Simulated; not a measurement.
# Relaxation around K on the Ca site in CaO

K on the Ca site in CaO, a crystal with space group Fm3̄m: charge state −1, in a supercell of 54 atoms. The atoms were relaxed with r²SCAN.

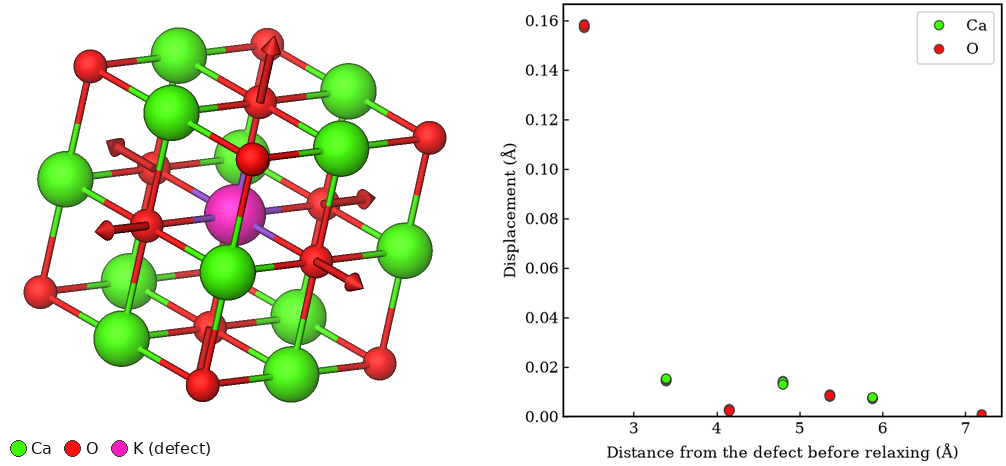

Left: the surroundings of the defect before relaxing, with arrows 9 times as long as the displacements. Right: how far each other atom moves.

The nearest neighbours of the K atom are six O. Their distance from it grows from 2.40 to 2.56 Å on average. The largest displacement of another atom is 0.16 Å; beyond 5.1 Å, half the shortest distance between a defect and its periodic image, no atom moves by more than 0.01 Å.

Cost of the run (relaxation of atoms, r2SCAN, KCa26O27, 54 atoms, charge -1, k-mesh 1×1×1, cutoff 500 eV): 65 s of wall time on 4 threads of Arm Neoverse V2, shared host.
